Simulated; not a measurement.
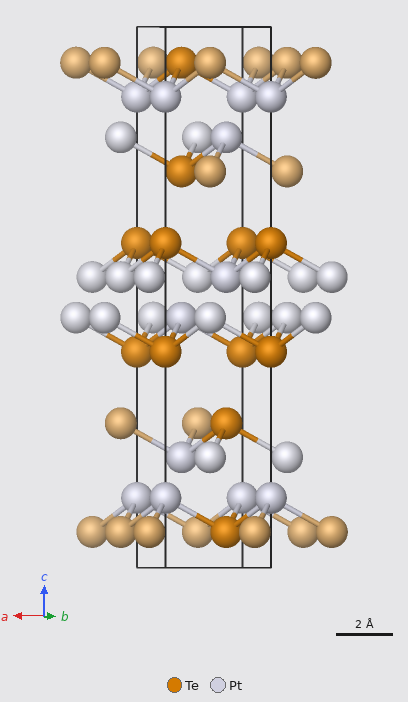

The starting structure (ball-and-stick view of the cell 3 times as large as that of the calculation, set on its symmetry axes, seen at an oblique angle; neighbours outside the cell are drawn fainter). An atom can appear more than once, as a periodic image.

**PtTe: geometry relaxation (part 1 of 2)**

- system: PtTe (R-3m, 4 atoms in the cell)
- method: DFT revPBE + D3(BJ), scalar-relativistic, plane waves, PAW, spin-polarised

The structure derives from an entry of the Crystallography Open Database. It belongs to a series of runs on one base structure; here: volume 22.115 Å³/atom.

The input
```yaml
crystal:
  lattice:
    - [1.9774143326, 1.1416606972, 6.530782039]
    - [-1.9774143326, 1.1416606972, 6.530782039]
    - [0.0, -2.2833213945, 6.530782039]
  atoms:
    - { symbol: Te, position: [0.6004715543, 0.6004715543, 0.6004715543] }
    - { symbol: Te, position: [0.3995284492, 0.3995284492, 0.3995284492] }
    - { symbol: Pt, position: [0.8708445271, 0.8708445271, 0.8708445271], spin: 0.05 }
    - { symbol: Pt, position: [0.1291554694, 0.1291554694, 0.1291554694], spin: -0.05 }
basis:
  ecutwfc: 420
  ecutrho_ratio: 4
kpoints:
  mp_grid: { grid: [8, 8, 8] }
hamiltonian:
  xc: revpbe
  dispersion: d3bj
scf:
  occupations: { method: gaussian, width: 0.05 }
output:
  forces: true
  stress: true
  eigenvalues: true
  populations: true
magnetization:
  spin_polarized: true
relax:
  f_tol: 0.01
  max_steps: 40
  cell: { stress_tol: 0.1, fix: [volume] }
```

Run on 4 threads of Arm Neoverse V1, 24 GiB of memory available, shared host.

Launch command:
```bash
dft run input.yaml --threads 4 --pin off --max-ram 8192MiB --backend cpu --events-out ev --progress --plain --runs-dir out
```

What the program printed
```
basis.fft_grid_basis auto: the FFT boxes are laid along the combinations [[1, 0, -1], [0, 1, -1], [0, 0, 1]] of the cell's own vectors, 3.955, 3.955 and 6.918 Å long. The dense box has 27×27×48 points. Along the cell's own vectors, as sized, it would have 48×48×48, 3.16 times as many. Of the 6 symmetry operations that the crystal satisfies within crystal.symmetry.tolerance (time reversal apart; of a slab, those that keep its plane) the dense box along the cell's own vectors carries 6, and the one as laid loses 4 of those. basis.fft_grid_basis: typed keeps the cell's own vectors: state it where this run's energies or levels are differenced outside the engine with another run's, or held beside a run that keeps those vectors.
Engine: dft, aarch64-unknown-linux-gnu
Pseudopotentials: kind: paw
Pseudopotential: Te, paw, valence charge 16, recommended cutoff 420 eV (normal), Te.paw
Pseudopotential: Pt, paw, valence charge 18, recommended cutoff 420 eV (normal), Pt.paw
Functional definition: revPBE
  parameter kappa = 1.245
  parameter beta = 0.06672455060314922
  exchange = pbe_x(kappa = kappa, mu = beta*pi^2/3)
  correlation = pbe_c(beta = beta)
Crystal: 4 atoms, lattice volume = 88.461 Å³
Basis set: ecut = 420 eV, 1749 PW (Γ), FFT grids on a1−a3, a2−a3, a3, exchange–correlation on 54×54×96 points (8 copies of the dense FFT grid, shifted against one another)
Bands: 41, of which v1, the nominal top of the filled ones, is band 34 counted from 1 (33 counted from 0)
Symmetry: 6 space group operations
Space group: R3m (ITA 160), of the structure as read, at distance tolerance 4.5e-5 Å
Magnetic group: BNS 166.99 (UNI 1329), of the structure as read, at distance tolerance 4.5e-5 Å
k-points: 65 of 512 (time reversal used)
Non-local potential: Te, projectors of the file, l = 0: 2, l = 1: 2, l = 2: 2, l = 3: 2
Non-local potential: Pt, projectors of the file, l = 0: 3, l = 1: 2, l = 2: 2, l = 3: 1
PAW form: soft (Blöchl's): semilocal exchange-correlation on the pseudo side does not see the compensation charge
PAW frozen core: Te, regenerated for the run's functional, and the local potential with it (the file was generated under x = pbe(κ = 0.804, μ = 0.2195149727645171), c = pbe(β = 0.06672455060314922))
PAW frozen core: Pt, regenerated for the run's functional, and the local potential with it (the file was generated under x = pbe(κ = 0.804, μ = 0.2195149727645171), c = pbe(β = 0.06672455060314922))
PAW one-centre angular grid: Te, 590 points (default); XC on 64 Gauss nodes
PAW one-centre angular grid: Pt, 590 points (default); XC on 64 Gauss nodes
Initial density: superposition of atomic densities (chi_scale 0.1, normalization cell)
Starting moments: Σ|m| = 0.1 μB on 2 of 4 sites
Starting magnetic order: antiferromagnet; an inversion exchanges its spin sublattices: spin-degenerate at every k-point
Initial wavefunctions: pseudopotential atomic-orbital guess
Functional: x = revpbe(κ = 1.245, μ = 0.2195149727645171), c = pbe(β = 0.06672455060314922)
iter 1 solved again at ethr=2.20e-3 eV; its pass at ethr=3.10e-3 eV (dr2=1.50e0 eV) is discarded
SCF iter   1: F=—  HF=-39044.107231 eV  |F-HF|=—  |Δ(HF+E_count)|=         —  Δρ=2.48e-2 (↑2.48e-2 ↓2.48e-2)  dr2=1.51e0  dr2_m=6.50e-4  M=-0.000 μB ∫|m|=0.034 μB  β_m=0.30  ethr=2.20e-3  ⟨swp⟩=1.0  Hψ=27336  notcnv=0
Mixer restart at iter 1: flushing history
preconditioner: auto → Kerker (q_TF=auto, 2.611 Å⁻¹)  [metal: Δε(μ)=0.019 eV  Ē_g=8.906 eV  σ=0.050 eV  W_gap=0.22  n_scr=28 (ndim 8)  ℏωp=22.3 eV  f_vac=0.005  D(μ)=2.62/eV (n_scr^D=22)]
spin=Collinear: Kerker preconditioning applied to the charge; magnetization (m = ρ↑ − ρ↓) channel mixes plain (no charge-response kernel on spin).
SCF iter   2: F=—  HF=-39043.947185 eV  |F-HF|=—  |Δ(HF+E_count)|=   1.60e-1  Δρ=1.78e-2 (↑1.78e-2 ↓1.78e-2)  dr2=7.68e-1  dr2_m=4.27e-4  M=0.000 μB ∫|m|=0.027 μB  β_m=0.63  ethr=2.20e-3  ⟨swp⟩=2.0  Hψ=5946  notcnv=0
SCF iter   3: F=—  HF=-39043.856668 eV  |F-HF|=—  |Δ(HF+E_count)|=   9.05e-2  Δρ=3.40e-3 (↑3.40e-3 ↓3.40e-3)  dr2=9.60e-2  dr2_m=4.18e-5  M=0.000 μB ∫|m|=0.009 μB  β_m=0.82  ethr=1.13e-3  ⟨swp⟩=2.0  Hψ=8004  notcnv=0  defer=16
SCF iter   4: F=—  HF=-39043.842139 eV  |F-HF|=—  |Δ(HF+E_count)|=         —  Δρ=1.58e-3 (↑1.58e-3 ↓1.58e-3)  dr2=1.25e-2  dr2_m=2.10e-6  M=-0.000 μB ∫|m|=0.001 μB  β_m=0.82  ethr=1.41e-4  ⟨swp⟩=2.2  Hψ=7052  notcnv=0  defer=316
Mixer restart at iter 4: flushing history
SCF iter   5: F=—  HF=-39043.842116 eV  |F-HF|=—  |Δ(HF+E_count)|=   2.29e-5  Δρ=4.54e-4 (↑4.54e-4 ↓4.54e-4)  dr2=2.92e-3  dr2_m=2.09e-7  M=-0.000 μB ∫|m|=0.000 μB  β_m=0.88  ethr=1.84e-5  ⟨swp⟩=2.0  Hψ=7196  notcnv=0  defer=316
SCF iter   6: F=—  HF=-39043.841985 eV  |F-HF|=—  |Δ(HF+E_count)|=   1.31e-4  Δρ=2.50e-4 (↑2.50e-4 ↓2.50e-4)  dr2=1.11e-3  dr2_m=7.48e-9  M=0.000 μB ∫|m|=0.000 μB  β_m=0.94  ethr=4.29e-6  ⟨swp⟩=1.0  Hψ=5330  notcnv=0  defer=316
SCF iter   7: F=—  HF=-39043.841962 eV  |F-HF|=—  |Δ(HF+E_count)|=   2.25e-5  Δρ=5.87e-5 (↑5.87e-5 ↓5.87e-5)  dr2=1.84e-5  dr2_m=4.36e-9  M=-0.000 μB ∫|m|=0.000 μB  β_m=0.97  ethr=1.63e-6  ⟨swp⟩=2.0  Hψ=7100  notcnv=0  defer=316
SCF iter   8: F=—  HF=-39043.841966 eV  |F-HF|=—  |Δ(HF+E_count)|=   3.79e-6  Δρ=2.13e-5 (↑2.13e-5 ↓2.13e-5)  dr2=3.03e-6  dr2_m=1.66e-10  M=-0.000 μB ∫|m|=0.000 μB  β_m=0.99  ethr=2.70e-8  ⟨swp⟩=2.0  Hψ=7360  notcnv=0  defer=316
SCF iter   9: F=—  HF=-39043.841968 eV  |F-HF|=—  |Δ(HF+E_count)|=   1.40e-6  Δρ=1.09e-5 (↑1.09e-5 ↓1.09e-5)  dr2=7.20e-7  dr2_m=2.28e-12  M=0.000 μB ∫|m|=0.000 μB  β_m=0.99  ethr=4.46e-9  ⟨swp⟩=2.3  Hψ=8237  notcnv=0  defer=316
SCF iter  10: F=—  HF=-39043.841968 eV  |F-HF|=—  |Δ(HF+E_count)|=   3.21e-7  Δρ=3.76e-6 (↑3.76e-6 ↓3.76e-6)  dr2=8.20e-8  dr2_m=1.11e-11  M=-0.000 μB ∫|m|=0.000 μB  β_m=0.99  ethr=1.06e-9  ⟨swp⟩=2.7  Hψ=8765  notcnv=0  defer=316
SCF iter  11: F=-39043.841968 eV  HF=-39043.841968 eV  |F-HF|=7.70e-9  |Δ(HF+E_count)|=   7.96e-8  Δρ=2.20e-6 (↑2.20e-6 ↓2.20e-6)  dr2=2.30e-8  dr2_m=1.60e-13  M=-0.000 μB ∫|m|=0.000 μB  ethr=1.21e-10  ⟨swp⟩=7.7  Hψ=22071  notcnv=0
WARN: the starting moments were not kept: the SCF closed with an absolute magnetisation of 7.9e-7 μB, where they sum to 0.1 μB in size (2 sites). That is at most 0.1 of that sum. Measured as dr2_m measures the in/out step, that magnetisation stands 3.6e-14 eV from none, at or under the dr2_threshold of 1.0e-7 eV: it is no larger than a step whose dr2_m would equal this threshold. The system may hold no moment; this SCF shows only that its start led to no more than that. To try another start: raise the starting moments (crystal.atoms[].spin, magnetization.per_species, magnetization.initial_magnetization, or on a non-collinear deck that types none of these the spinor_matrix: blocks that start its atoms; where the total moment is fixed, keep their sum and leave initial_magnetization as it is; typed ones take the place of any that the run laid by itself, positive ones on a crystal's lanthanoids without a Hubbard term where scf.initial_density.shell_occupations: [] is typed) or, if the notice of its spin-set hold's release reads "site moments contracting" or "site moments show no strong build", lengthen the hold (scf.mixing.spin_hold: { on: { confirm: 4 } }). Each may lead to a state that holds a moment. A second SCF, from the converged charge density, with the starting moments and any scf.initial_density.shell_occupations laid on it anew, would have followed, and was not run: the deck does not ask for one (magnetization.retry_lost_moments is false, the default). To let it run, set magnetization.retry_lost_moments: true and run the deck again, where that key's refused combinations let it; where memory then withholds it, that run's warning says so.
SCF 1 converged in 11 iterations: F = -39043.841968 eV  dr2 = 2.30e-8
  greatest PAW one-centre occupation: 1.000 electrons in one spin orbital (limit 2), on the Pt atom at site 3 (counted from 0), in its partial waves of l = 0
relax step   1: F+E_penalty+E_count = -39043.84196791 eV  Δ(F+E_penalty+E_count) = +0.000e0 eV  max|allowed force component| = 2.686e-1 eV/Å  Δτ_max = 0.0000 Å  P = -0.590 GPa  Ω = 88.461 Å³  fix = [volume]  reactions: volume -0.590 GPa  (11 SCF iters, dr2 threshold 1.00e-7 eV, accepted)
Initial density: handed on by an earlier stage of this run
Starting moments: Σ|m| = 0.1 μB on 2 of 4 sites; this step starts from the density that it was given
Initial wavefunctions: those handed on with the density
iter 1 solved again at ethr=6.38e-5 eV; its pass at ethr=3.10e-3 eV (dr2=4.34e-2 eV) is discarded
SCF iter   1: F=—  HF=-39043.728572 eV  |F-HF|=—  |Δ(HF+E_count)|=         —  Δρ=5.04e-3 (↑5.04e-3 ↓5.04e-3)  dr2=4.52e-2  dr2_m=2.37e-5  M=-0.000 μB ∫|m|=0.001 μB  β_m=0.30  ethr=6.38e-5  ⟨swp⟩=1.8  Hψ=26580  notcnv=0
preconditioner: auto → Kerker (q_TF=auto, 2.611 Å⁻¹)  [metal: Δε(μ)=0.033 eV  Ē_g=8.640 eV  σ=0.050 eV  W_gap=0.36  n_scr=28 (ndim 8)  ℏωp=22.3 eV  f_vac=0.004  D(μ)=2.18/eV (n_scr^D=16)]
spin=Collinear: Kerker preconditioning applied to the charge; magnetization (m = ρ↑ − ρ↓) channel mixes plain (no charge-response kernel on spin).
SCF iter   2: F=—  HF=-39043.726426 eV  |F-HF|=—  |Δ(HF+E_count)|=   2.15e-3  Δρ=3.73e-3 (↑3.73e-3 ↓3.73e-3)  dr2=2.53e-2  dr2_m=1.23e-5  M=-0.000 μB ∫|m|=0.001 μB  β_m=0.65  ethr=6.38e-5  ⟨swp⟩=1.0  Hψ=5332  notcnv=0
SCF iter   3: F=—  HF=-39043.725180 eV  |F-HF|=—  |Δ(HF+E_count)|=   1.25e-3  Δρ=3.62e-4 (↑3.62e-4 ↓3.62e-4)  dr2=5.76e-4  dr2_m=2.35e-8  M=0.000 μB ∫|m|=0.000 μB  β_m=0.82  ethr=3.73e-5  ⟨swp⟩=2.0  Hψ=7820  notcnv=0
SCF iter   4: F=—  HF=-39043.725402 eV  |F-HF|=—  |Δ(HF+E_count)|=   2.22e-4  Δρ=1.38e-4 (↑1.38e-4 ↓1.38e-4)  dr2=9.88e-5  dr2_m=4.62e-10  M=-0.000 μB ∫|m|=0.000 μB  β_m=0.91  ethr=8.46e-7  ⟨swp⟩=2.0  Hψ=7278  notcnv=0
SCF iter   5: F=—  HF=-39043.725403 eV  |F-HF|=—  |Δ(HF+E_count)|=   5.85e-7  Δρ=4.11e-5 (↑4.11e-5 ↓4.11e-5)  dr2=8.12e-6  dr2_m=2.76e-11  M=-0.000 μB ∫|m|=0.000 μB  β_m=0.96  ethr=1.45e-7  ⟨swp⟩=2.0  Hψ=7348  notcnv=0
SCF iter   6: F=—  HF=-39043.725407 eV  |F-HF|=—  |Δ(HF+E_count)|=   4.32e-6  Δρ=2.10e-5 (↑2.10e-5 ↓2.10e-5)  dr2=1.87e-6  dr2_m=3.62e-12  M=0.000 μB ∫|m|=0.000 μB  β_m=0.98  ethr=1.19e-8  ⟨swp⟩=2.0  Hψ=8682  notcnv=0
SCF iter   7: F=—  HF=-39043.725411 eV  |F-HF|=—  |Δ(HF+E_count)|=   3.86e-6  Δρ=1.17e-5 (↑1.17e-5 ↓1.17e-5)  dr2=1.07e-6  dr2_m=3.20e-13  M=-0.000 μB ∫|m|=0.000 μB  β_m=0.99  ethr=2.75e-9  ⟨swp⟩=2.0  Hψ=7110  notcnv=0
SCF iter   8: F=—  HF=-39043.725412 eV  |F-HF|=—  |Δ(HF+E_count)|=   7.28e-7  Δρ=3.34e-6 (↑3.34e-6 ↓3.34e-6)  dr2=9.60e-8  dr2_m=1.38e-13  M=-0.000 μB ∫|m|=0.000 μB  β_m=0.99  ethr=1.58e-9  ⟨swp⟩=2.0  Hψ=7390  notcnv=0
SCF iter   9: F=-39043.725412 eV  HF=-39043.725412 eV  |F-HF|=1.67e-8  |Δ(HF+E_count)|=   5.31e-8  Δρ=2.22e-6 (↑2.22e-6 ↓2.22e-6)  dr2=2.77e-8  dr2_m=4.85e-14  M=-0.000 μB ∫|m|=0.000 μB  ethr=1.41e-10  ⟨swp⟩=2.0  Hψ=14536  notcnv=0
the starting moments were not kept: the SCF closed with an absolute magnetisation of 3.3e-7 μB, where they sum to 0.1 μB in size (2 sites). That is at most 0.1 of that sum. Measured as dr2_m measures the in/out step, that magnetisation stands 8.0e-15 eV from none, at or under the dr2_threshold of 4.0e-7 eV: it is no larger than a step whose dr2_m would equal this threshold.
SCF 2 converged in 9 iterations: F = -39043.725412 eV  dr2 = 2.77e-8
  greatest PAW one-centre occupation: 1.000 electrons in one spin orbital (limit 2), on the Pt atom at site 2 (counted from 0), in its partial waves of l = 0
relax step   2: F+E_penalty+E_count = -39043.72541167 eV  Δ(F+E_penalty+E_count) = +1.166e-1 eV  max|allowed force component| = 9.149e-1 eV/Å  Δτ_max = 0.1342 Å  P = -5.224 GPa  Ω = 88.461 Å³  energy of the carried Pulay correction = -4.603e-18 eV  fix = [volume]  (9 SCF iters, dr2 threshold 4.00e-7 eV, rejected (line search))
Basis set: ecut = 420 eV, 1737 PW (Γ), FFT grids on a1−a3, a2−a3, a3, exchange–correlation on 54×54×96 points (8 copies of the dense FFT grid, shifted against one another)
iter 1 solved again at ethr=4.05e-5 eV; its pass at ethr=3.10e-3 eV (dr2=2.76e-2 eV) is discarded
SCF iter   1: F=—  HF=-39043.852066 eV  |F-HF|=—  |Δ(HF+E_count)|=         —  Δρ=4.10e-3 (↑4.10e-3 ↓4.10e-3)  dr2=2.72e-2  dr2_m=1.55e-5  M=0.000 μB ∫|m|=0.001 μB  β_m=0.30  ethr=4.05e-5  ⟨swp⟩=2.2  Hψ=24882  notcnv=0
preconditioner: auto → Kerker (q_TF=auto, 2.611 Å⁻¹)  [metal: Δε(μ)=0.029 eV  Ē_g=8.792 eV  σ=0.050 eV  W_gap=0.31  n_scr=28 (ndim 8)  ℏωp=22.3 eV  f_vac=0.010  D(μ)=2.02/eV (n_scr^D=16)]
spin=Collinear: Kerker preconditioning applied to the charge; magnetization (m = ρ↑ − ρ↓) channel mixes plain (no charge-response kernel on spin).
SCF iter   2: F=—  HF=-39043.850793 eV  |F-HF|=—  |Δ(HF+E_count)|=   1.27e-3  Δρ=3.02e-3 (↑3.02e-3 ↓3.02e-3)  dr2=1.55e-2  dr2_m=8.07e-6  M=0.000 μB ∫|m|=0.001 μB  β_m=0.65  ethr=4.00e-5  ⟨swp⟩=1.0  Hψ=5330  notcnv=0
SCF iter   3: F=—  HF=-39043.849971 eV  |F-HF|=—  |Δ(HF+E_count)|=   8.22e-4  Δρ=2.92e-4 (↑2.92e-4 ↓2.92e-4)  dr2=3.70e-4  dr2_m=1.80e-8  M=-0.000 μB ∫|m|=0.000 μB  β_m=0.82  ethr=2.28e-5  ⟨swp⟩=2.0  Hψ=7178  notcnv=0
SCF iter   4: F=—  HF=-39043.850096 eV  |F-HF|=—  |Δ(HF+E_count)|=   1.25e-4  Δρ=1.04e-4 (↑1.04e-4 ↓1.04e-4)  dr2=5.01e-5  dr2_m=2.18e-10  M=0.000 μB ∫|m|=0.000 μB  β_m=0.91  ethr=5.44e-7  ⟨swp⟩=2.0  Hψ=7136  notcnv=0
SCF iter   5: F=—  HF=-39043.850096 eV  |F-HF|=—  |Δ(HF+E_count)|=   3.49e-7  Δρ=3.09e-5 (↑3.09e-5 ↓3.09e-5)  dr2=4.09e-6  dr2_m=3.91e-12  M=0.000 μB ∫|m|=0.000 μB  β_m=0.96  ethr=7.36e-8  ⟨swp⟩=2.0  Hψ=7376  notcnv=0
SCF iter   6: F=—  HF=-39043.850100 eV  |F-HF|=—  |Δ(HF+E_count)|=   3.66e-6  Δρ=1.49e-5 (↑1.49e-5 ↓1.49e-5)  dr2=1.18e-6  dr2_m=2.71e-12  M=-0.000 μB ∫|m|=0.000 μB  β_m=0.98  ethr=6.02e-9  ⟨swp⟩=2.9  Hψ=9754  notcnv=0
SCF iter   7: F=—  HF=-39043.850102 eV  |F-HF|=—  |Δ(HF+E_count)|=   1.64e-6  Δρ=8.31e-6 (↑8.31e-6 ↓8.31e-6)  dr2=6.89e-7  dr2_m=2.97e-13  M=0.000 μB ∫|m|=0.000 μB  β_m=0.99  ethr=1.74e-9  ⟨swp⟩=2.0  Hψ=7066  notcnv=0
SCF iter   8: F=—  HF=-39043.850102 eV  |F-HF|=—  |Δ(HF+E_count)|=   1.52e-7  Δρ=3.10e-6 (↑3.10e-6 ↓3.09e-6)  dr2=6.04e-8  dr2_m=1.27e-13  M=0.000 μB ∫|m|=0.000 μB  β_m=0.99  ethr=1.01e-9  ⟨swp⟩=2.0  Hψ=7384  notcnv=0
SCF iter   9: F=—  HF=-39043.850102 eV  |F-HF|=—  |Δ(HF+E_count)|=   7.99e-8  Δρ=1.08e-6 (↑1.08e-6 ↓1.08e-6)  dr2=8.11e-9  dr2_m=2.71e-14  M=0.000 μB ∫|m|=0.000 μB  β_m=1.00  ethr=8.88e-11  ⟨swp⟩=2.0  Hψ=7346  notcnv=0
SCF iter  10: F=—  HF=-39043.850102 eV  |F-HF|=—  |Δ(HF+E_count)|=   6.02e-9  Δρ=4.74e-7 (↑4.74e-7 ↓4.74e-7)  dr2=1.47e-9  dr2_m=7.13e-16  M=0.000 μB ∫|m|=0.000 μB  β_m=1.00  ethr=1.19e-11  ⟨swp⟩=2.0  Hψ=7354  notcnv=0
SCF iter  11: F=—  HF=-39043.850102 eV  |F-HF|=—  |Δ(HF+E_count)|=  7.57e-10  Δρ=1.74e-7 (↑1.74e-7 ↓1.74e-7)  dr2=1.67e-10  dr2_m=5.04e-16  M=0.000 μB ∫|m|=0.000 μB  β_m=1.00  ethr=2.16e-12  ⟨swp⟩=2.6  Hψ=9107  notcnv=0
SCF iter  12: F=—  HF=-39043.850102 eV  |F-HF|=—  |Δ(HF+E_count)|=  2.26e-10  Δρ=6.87e-8 (↑6.87e-8 ↓6.87e-8)  dr2=1.78e-11  dr2_m=2.78e-17  M=-0.000 μB ∫|m|=0.000 μB  β_m=0.98  ethr=1.00e-12  ⟨swp⟩=2.0  Hψ=6834  notcnv=0
SCF iter  13: F=-39043.850102 eV  HF=-39043.850102 eV  |F-HF|=1.46e-11  |Δ(HF+E_count)|=  3.64e-11  Δρ=2.11e-8 (↑2.11e-8 ↓2.11e-8)  dr2=1.54e-12  dr2_m=1.05e-17  M=-0.000 μB ∫|m|=0.000 μB  ethr=1.00e-12  ⟨swp⟩=3.0  Hψ=14840  notcnv=0
the starting moments were not kept: the SCF closed with an absolute magnetisation of 7.1e-9 μB, where they sum to 0.1 μB in size (2 sites). That is at most 0.1 of that sum. Measured as dr2_m measures the in/out step, that magnetisation stands 2.4e-18 eV from none, at or under the dr2_threshold of 1.6e-10 eV: it is no larger than a step whose dr2_m would equal this threshold.
SCF 3 converged in 13 iterations: F = -39043.850102 eV  dr2 = 1.54e-12
relax step   3: F+E_penalty+E_count = -39043.85010194 eV  Δ(F+E_penalty+E_count) = -8.134e-3 eV  max|allowed force component| = 3.115e-2 eV/Å  Δτ_max = 0.0273 Å  P = -1.860 GPa  Ω = 88.461 Å³  energy of the carried Pulay correction = -1.841e-17 eV  fix = [volume]  reactions: volume -1.860 GPa  (13 SCF iters, accepted)
iter 1 solved again at ethr=2.15e-8 eV; its pass at ethr=3.10e-3 eV (dr2=1.46e-5 eV) is discarded
```

Cost: the run behind this (4 atoms in its input) needed 79 s on 4 threads of Arm Neoverse V1. The machine was shared, so the time is rough. The program was a development build.
